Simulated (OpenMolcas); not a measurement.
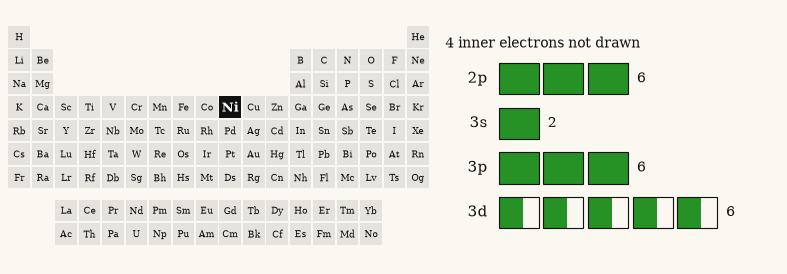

**Figure 1.** Left, the place of nickel in the periodic table; right, the outer shells of the leading configuration of the lowest level: a box for each of the 2l + 1 orbitals, shaded by the share of the shell that is filled, with the electron count at the right.

## Run report: Ni⁴⁺, multiconfigurational calculation (part 1 of 2)

- system: Ni⁴⁺, among 5 point charges of −2 e at 1.87 Å, trigonal bipyramid (D3h), axial distortion 1.19, whose field is part of the energies.
- method: state-averaged CASSCF, active space 6 electrons in the shell 3d, basis ANO-RCC-VDZP, DKH2 scalar Hamiltonian, spin-orbit coupling by RASSI with atomic mean-field integrals (OpenMolcas)

## The program's output (extracts)
```
--- SEWARD ---
Basis set label: NI.ANO-RCC...5S4P2D1F.

      Electronic valence basis set:
      ------------------
      Associated Effective Charge  28.000000 au
      Associated Actual Charge     28.000000 au
      Nuclear Model: Point charge

      Shell  nPrim  nBasis  Cartesian Spherical Contaminant
         s      21       5        X
         p      15       4        X
         d      10       2                 X
         f       6       1                 X
                  Relativistic Douglas-Kroll-Hess integrals:
                    - DKH order of Hamiltonian: 2
                    - DKH order of Properties : 0
                  Atomic mean-field integrals
--- RASSCF ---
Wave function specifications:
      -----------------------------

      Number of closed shell electrons          18
      Number of electrons in active shells       6
      Max number of holes in RAS1 space          0
      Max nr of electrons in RAS3 space          0
      Number of inactive orbitals                9
      Number of active orbitals                  5
      Number of secondary orbitals              20
      Spin quantum number                      2.0
      State symmetry                             1
Orbital specifications:
      -----------------------

      Symmetry species                           1
                                                 a
      Frozen orbitals                            0
      Inactive orbitals                          9
      Active orbitals                            5
      RAS1 orbitals                              0
      RAS2 orbitals                              5
      RAS3 orbitals                              0
      Secondary orbitals                        20
      Deleted orbitals                           0
      Number of basis functions                 34
      Number of CSFs                             5
      Number of root(s) required                 5
      Iter CI   SX   CI       RASSCF       Energy    max ROT     max BLB   max BLB  Level Ln srch  Step   QN
          iter iter root      energy       change     param      element    value   shift minimum  type update
 Nr of preliminary CI iterations:   1
      Total energies have been shifted. Add                -1000.00 au
        1   1    6    0  -524.70800126    0.00E+00  -2.07E-01*  12  25 1  8.66E-01*  0.00   0.00    SX    NO
        2   1    7    0  -525.55266224   -8.45E-01*  3.84E-02    9  22 1  4.09E-01*  0.00   0.00    SX    NO
        3   1    6    0  -525.58888349   -3.62E-02* -3.29E-02    7  20 1 -9.96E-02*  0.00   0.00    SX    NO
        4   1    6    0  -525.59637101   -7.49E-03* -1.79E-02    9  22 1  7.55E-02*  0.00   0.00    SX    NO
        5   1    6    0  -525.59868244   -2.31E-03*  6.63E-03    7  20 1 -4.22E-02*  0.00   0.63    QN   YES
        6   1    5    0  -525.59999326   -1.31E-03*  3.08E-04    7  20 1 -1.22E-03*  0.00   1.04    QN   YES
        7   1    3    0  -525.59999529   -2.03E-06* -4.16E-06    9  22 1  5.79E-05   0.00   1.00    QN   YES
        8   1    3    0  -525.59999529   -1.43E-09  -1.12E-06    9  22 1  7.12E-06   0.00   1.15    QN   YES
      Convergence after  8 iterations
        9   1    3    0  -525.59999529   -2.91E-11  -1.12E-06    8  10 1 -2.83E-07   0.00   1.15    QN   YES
      Natural orbitals and occupation numbers for root  1
      sym 1:   1.000000   2.000000   1.000000   1.000000   1.000000
      Natural orbitals and occupation numbers for root  2
      sym 1:   2.000000   1.000000   1.000000   1.000000   1.000000
      Natural orbitals and occupation numbers for root  3
      sym 1:   1.000000   2.000000   1.000000   1.000000   1.000000
::    RASSCF root number  1 Total energy:  -1525.60503105
::    RASSCF root number  2 Total energy:  -1525.60503105
::    RASSCF root number  3 Total energy:  -1525.59858652
::    RASSCF root number  4 Total energy:  -1525.59566392
::    RASSCF root number  5 Total energy:  -1525.59566392
--- RASSCF ---
Wave function specifications:
      -----------------------------

      Number of closed shell electrons          18
      Number of electrons in active shells       6
      Max number of holes in RAS1 space          0
      Max nr of electrons in RAS3 space          0
      Number of inactive orbitals                9
      Number of active orbitals                  5
      Number of secondary orbitals              20
      Spin quantum number                      1.0
      State symmetry                             1
Orbital specifications:
      -----------------------

      Symmetry species                           1
                                                 a
      Frozen orbitals                            0
      Inactive orbitals                          9
      Active orbitals                            5
      RAS1 orbitals                              0
      RAS2 orbitals                              5
      RAS3 orbitals                              0
      Secondary orbitals                        20
      Deleted orbitals                           0
      Number of basis functions                 34
      Number of CSFs                            45
      Number of root(s) required                45
      Iter CI   SX   CI       RASSCF       Energy    max ROT     max BLB   max BLB  Level Ln srch  Step   QN
          iter iter root      energy       change     param      element    value   shift minimum  type update
 Nr of preliminary CI iterations:   1
      Total energies have been shifted. Add                -1000.00 au
        1   1    5    0  -525.39658962    0.00E+00  -8.99E-03   14  27 1 -2.39E-02*  0.00   0.00    SX    NO
        2   1    6    0  -525.39722661   -6.37E-04* -3.63E-03    8  21 1 -1.90E-02*  0.00   0.00    SX    NO
        3   1    5    0  -525.39734613   -1.20E-04* -2.40E-03    9  20 1  9.10E-03*  0.00   0.00    SX    NO
        4   1    5    0  -525.39738701   -4.09E-05* -1.41E-03    8  21 1 -5.75E-03*  0.00   0.00    SX    NO
        5   1    5    0  -525.39740178   -1.48E-05* -5.30E-04    8  21 1  3.42E-03*  0.00   0.63    QN   YES
        6   1    3    0  -525.39741008   -8.30E-06*  1.12E-06   14  27 1 -4.55E-06   0.00   1.00    QN   YES
        7   1    2    0  -525.39741008   -2.96E-11  -2.95E-08    7  22 1 -2.38E-07   0.00   1.01    QN   YES
      Convergence after  7 iterations
        8   1    2    0  -525.39741008    1.14E-12  -2.95E-08    7  22 1 -3.19E-08   0.00   1.01    QN   YES
      Natural orbitals and occupation numbers for root  1
      sym 1:   1.000446   1.500000   1.500000   1.000000   0.999554
      Natural orbitals and occupation numbers for root  2
      sym 1:   0.999555   1.500000   1.500000   1.000000   1.000445
      Natural orbitals and occupation numbers for root  3
      sym 1:   1.654669   1.654669   1.127289   0.436085   1.127289
::    RASSCF root number  1 Total energy:  -1525.47230900
::    RASSCF root number  2 Total energy:  -1525.47230900
::    RASSCF root number  3 Total energy:  -1525.47169268
::    RASSCF root number  4 Total energy:  -1525.46979802
::    RASSCF root number  5 Total energy:  -1525.46979802
::    RASSCF root number  6 Total energy:  -1525.46749007
::    RASSCF root number  7 Total energy:  -1525.46749006
::    RASSCF root number  8 Total energy:  -1525.46625591
::    RASSCF root number  9 Total energy:  -1525.46624646
::    RASSCF root number 10 Total energy:  -1525.46546138
::    RASSCF root number 11 Total energy:  -1525.46546138
::    RASSCF root number 12 Total energy:  -1525.45514066
::    RASSCF root number 13 Total energy:  -1525.45514066
::    RASSCF root number 14 Total energy:  -1525.45252657
::    RASSCF root number 15 Total energy:  -1525.44790785
::    RASSCF root number 16 Total energy:  -1525.44754502
::    RASSCF root number 17 Total energy:  -1525.44751850
::    RASSCF root number 18 Total energy:  -1525.44713603
::    RASSCF root number 19 Total energy:  -1525.44713603
::    RASSCF root number 20 Total energy:  -1525.44698682
::    RASSCF root number 21 Total energy:  -1525.44698682
::    RASSCF root number 22 Total energy:  -1525.43554221
::    RASSCF root number 23 Total energy:  -1525.43552047
::    RASSCF root number 24 Total energy:  -1525.43454323
::    RASSCF root number 25 Total energy:  -1525.43454323
::    RASSCF root number 26 Total energy:  -1525.43088998
::    RASSCF root number 27 Total energy:  -1525.43085019
::    RASSCF root number 28 Total energy:  -1525.43085019
::    RASSCF root number 29 Total energy:  -1525.43048335
::    RASSCF root number 30 Total energy:  -1525.43048335
--- RASSCF ---
Wave function specifications:
      -----------------------------

      Number of closed shell electrons          18
      Number of electrons in active shells       6
      Max number of holes in RAS1 space          0
      Max nr of electrons in RAS3 space          0
      Number of inactive orbitals                9
      Number of active orbitals                  5
      Number of secondary orbitals              20
      Spin quantum number                      0.0
      State symmetry                             1
Orbital specifications:
      -----------------------

      Symmetry species                           1
                                                 a
      Frozen orbitals                            0
      Inactive orbitals                          9
      Active orbitals                            5
      RAS1 orbitals                              0
      RAS2 orbitals                              5
      RAS3 orbitals                              0
      Secondary orbitals                        20
      Deleted orbitals                           0
      Number of basis functions                 34
      Number of CSFs                            50
      Number of root(s) required                50
      Iter CI   SX   CI       RASSCF       Energy    max ROT     max BLB   max BLB  Level Ln srch  Step   QN
          iter iter root      energy       change     param      element    value   shift minimum  type update
 Nr of preliminary CI iterations:   1
      Total energies have been shifted. Add                -1000.00 au
        1   1    5    0  -525.29652790    0.00E+00  -4.41E-03   10  23 1 -1.18E-02*  0.00   0.00    SX    NO
        2   1    5    0  -525.29668716   -1.59E-04* -1.78E-03    9  20 1 -9.56E-03*  0.00   0.00    SX    NO
        3   1    5    0  -525.29671704   -2.99E-05* -1.18E-03    9  20 1  4.57E-03*  0.00   0.00    SX    NO
        4   1    5    0  -525.29672735   -1.03E-05* -6.96E-04    9  20 1 -2.90E-03*  0.00   0.00    SX    NO
        5   1    5    0  -525.29673108   -3.73E-06* -2.62E-04    9  20 1  1.73E-03*  0.00   0.62    QN   YES
        6   1    3    0  -525.29673320   -2.11E-06*  3.67E-07   10  23 1 -1.38E-06   0.00   1.00    QN   YES
        7   1    2    0  -525.29673320   -2.50E-12  -2.03E-08    7  22 1 -1.72E-07   0.00   1.08    QN   YES
      Convergence after  7 iterations
        8   1    2    0  -525.29673320   -1.59E-12  -2.03E-08    7  22 1 -1.67E-08   0.00   1.08    QN   YES
      Natural orbitals and occupation numbers for root  1
      sym 1:   0.326624   1.824362   1.825045   1.011985   1.011983
      Natural orbitals and occupation numbers for root  2
      sym 1:   0.326624   1.825045   1.824363   1.011984   1.011984
      Natural orbitals and occupation numbers for root  3
      sym 1:   1.000283   1.500000   1.500000   1.000000   0.999717
::    RASSCF root number  1 Total energy:  -1525.40856294
::    RASSCF root number  2 Total energy:  -1525.40856294
::    RASSCF root number  3 Total energy:  -1525.40654494
::    RASSCF root number  4 Total energy:  -1525.40654494
::    RASSCF root number  5 Total energy:  -1525.40455051
::    RASSCF root number  6 Total energy:  -1525.40453457
::    RASSCF root number  7 Total energy:  -1525.40103390
::    RASSCF root number  8 Total energy:  -1525.40103388
::    RASSCF root number  9 Total energy:  -1525.40022223
::    RASSCF root number 10 Total energy:  -1525.40022223
::    RASSCF root number 11 Total energy:  -1525.39931070
::    RASSCF root number 12 Total energy:  -1525.39805123
::    RASSCF root number 13 Total energy:  -1525.39805123
::    RASSCF root number 14 Total energy:  -1525.39416157
::    RASSCF root number 15 Total energy:  -1525.39366663
::    RASSCF root number 16 Total energy:  -1525.39366663
::    RASSCF root number 17 Total energy:  -1525.39034529
::    RASSCF root number 18 Total energy:  -1525.39034529
::    RASSCF root number 19 Total energy:  -1525.38923247
::    RASSCF root number 20 Total energy:  -1525.38923247
::    RASSCF root number 21 Total energy:  -1525.38556145
::    RASSCF root number 22 Total energy:  -1525.38553894
::    RASSCF root number 23 Total energy:  -1525.35653918
::    RASSCF root number 24 Total energy:  -1525.34133135
::    RASSCF root number 25 Total energy:  -1525.34133134
::    RASSCF root number 26 Total energy:  -1525.34126829
::    RASSCF root number 27 Total energy:  -1525.34126829
::    RASSCF root number 28 Total energy:  -1525.33230695
::    RASSCF root number 29 Total energy:  -1525.30227917
::    RASSCF root number 30 Total energy:  -1525.30226103
--- RASSI ---
SPIN-FREE ENERGIES:
  (Shifted by EMIN (a.u.) =      -1525.6050310528)

 SF State       Relative EMIN(au)   Rel lowest level(eV)    D:o, cm**(-1)      L_eff

     1             0.0000000000        0.0000000000              0.0000         2.0
     2             0.0000000026        0.0000000697              0.0006         2.0
     3             0.0064445340        0.1753647051           1414.4117         2.0
     4             0.0093671324        0.2548926581           2055.8479         2.0
     5             0.0093671375        0.2548927972           2055.8491         2.0
     6             0.1327220573        3.6115511637          29129.1246         5.0
     7             0.1327220573        3.6115511637          29129.1246         5.0
     8             0.1333383775        3.6283220921          29264.3913         4.8
     9             0.1352330298        3.6798782066          29680.2194         4.9
    10             0.1352330305        3.6798782263          29680.2195         4.9
    11             0.1375409869        3.7426809184          30186.7574         5.0
    12             0.1375409900        3.7426810042          30186.7581         5.0
    13             0.1387751418        3.7762639846          30457.6231         4.9
    14             0.1387845919        3.7765211344          30459.6971         4.9
    15             0.1395696720        3.7978842518          30632.0023         5.0
    16             0.1395696720        3.7978842518          30632.0023         5.0
    17             0.1498903911        4.0787253279          32897.1383         1.7
    18             0.1498903920        4.0787253501          32897.1385         1.7
    19             0.1525044842        4.1498584226          33470.8654         1.8
    20             0.1571232069        4.2755402718          34484.5579         2.8
    21             0.1574860374        4.2854133926          34564.1900         3.1
    22             0.1575125571        4.2861350296          34570.0104         3.1
    23             0.1578950193        4.2965423578          34653.9512         3.0
    24             0.1578950210        4.2965424024          34653.9515         3.0
    25             0.1580442312        4.3006026192          34686.6994         2.8
    26             0.1580442325        4.3006026554          34686.6997         2.8
    27             0.1694888406        4.6120263052          37198.5008         4.0
    28             0.1695105857        4.6126180205          37203.2733         4.0
    29             0.1704878184        4.6392098773          37417.7511         4.0
    30             0.1704878212        4.6392099541          37417.7517         4.0
    31             0.1741410772        4.7386201134          38219.5487         4.0
    32             0.1741808598        4.7397026515          38228.2800         3.9
    33             0.1741808598        4.7397026515          38228.2800         3.9
    34             0.1745477051        4.7496850212          38308.7932         4.0
    35             0.1745477051        4.7496850212          38308.7932         4.0
    51             0.1964681143        5.3461697431          43119.7670         5.8
    52             0.1964681143        5.3461697431          43119.7670         5.8
    53             0.1984861092        5.4010821829          43562.6657         6.0
    54             0.1984861092        5.4010821829          43562.6657         6.0
    55             0.2004805427        5.4553534829          44000.3932         5.9
Eigenvalues of complex Hamiltonian:
   -----------------------------------
  (Shifted by EMIN (a.u.) =      -1525.6050310528)

 SO State       Relative EMIN(au)   Rel lowest level(eV)    D:o, cm**(-1)     J-value

     1            -0.0027064236        0.0000000000              0.0000         2.5
     2            -0.0027064227        0.0000000264              0.0002         2.5
     3            -0.0025617168        0.0039376738             31.7595         3.3
     4            -0.0025617166        0.0039376792             31.7595         3.3
     5            -0.0021772372        0.0143998966            116.1430         3.7
     6            -0.0021772349        0.0143999597            116.1435         3.7
     7            -0.0019143115        0.0215544700            173.8485         3.8
     8             0.0004426327        0.0856901872            691.1380         2.9
     9             0.0011053614        0.1037239548            836.5901         2.5
    10             0.0011053616        0.1037239605            836.5902         2.5
    11             0.0049837399        0.2092600111           1687.7958         1.6
    12             0.0049837399        0.2092600111           1687.7958         1.6
    13             0.0067571597        0.2575172212           2077.0165         2.1
    14             0.0067571599        0.2575172272           2077.0165         2.1
    15             0.0075078992        0.2779458840           2241.7847         1.9
    16             0.0075079256        0.2779466014           2241.7905         1.9
    17             0.0078765335        0.2879769326           2322.6906         1.8
    18             0.0078765343        0.2879769552           2322.6908         1.8
    19             0.0081480980        0.2953665798           2382.2921         1.9
    20             0.0096993786        0.3375790759           2722.7589         1.9
    21             0.0096993833        0.3375792034           2722.7599         1.9
    22             0.0115631667        0.3882953337           3131.8131         1.7
    23             0.0115631676        0.3882953570           3131.8133         1.7
    24             0.0132011336        0.4328666839           3491.3053         1.3
    25             0.0132484528        0.4341543045           3501.6906         1.2
    26             0.1304508478        3.6233939455          29224.6431         2.0
    27             0.1304508501        3.6233940072          29224.6436         2.0
    28             0.1315717002        3.6538938926          29470.6417         5.6
    29             0.1320491672        3.6668864295          29575.4336         2.5
    30             0.1320491671        3.6668864277          29575.4336         2.5
    31             0.1320958567        3.6681569158          29585.6808         5.5
    32             0.1320958569        3.6681569225          29585.6808         5.5
    33             0.1334764146        3.7057238105          29888.6782         2.4
    34             0.1334764146        3.7057238106          29888.6782         2.4
    35             0.1340079241        3.7201869206          30005.3311         5.5
    36             0.1340079253        3.7201869543          30005.3313         5.5
    37             0.1346953008        3.7388913939          30156.1928         4.8
    38             0.1346953013        3.7388914067          30156.1929         4.8
    39             0.1347206045        3.7395799439          30161.7463         5.0
    40             0.1352680579        3.7544769096          30281.8985         4.2
```

(Continued in part 2.) Outcome of the run: converged.

The OpenMolcas run behind this needed 25 s of wall time on one thread (processor not recorded). Command: `OMP_NUM_THREADS=1 MOLCAS_MEM=1689 MOLCAS_PROJECT=a pymolcas a.inp > a.log`.
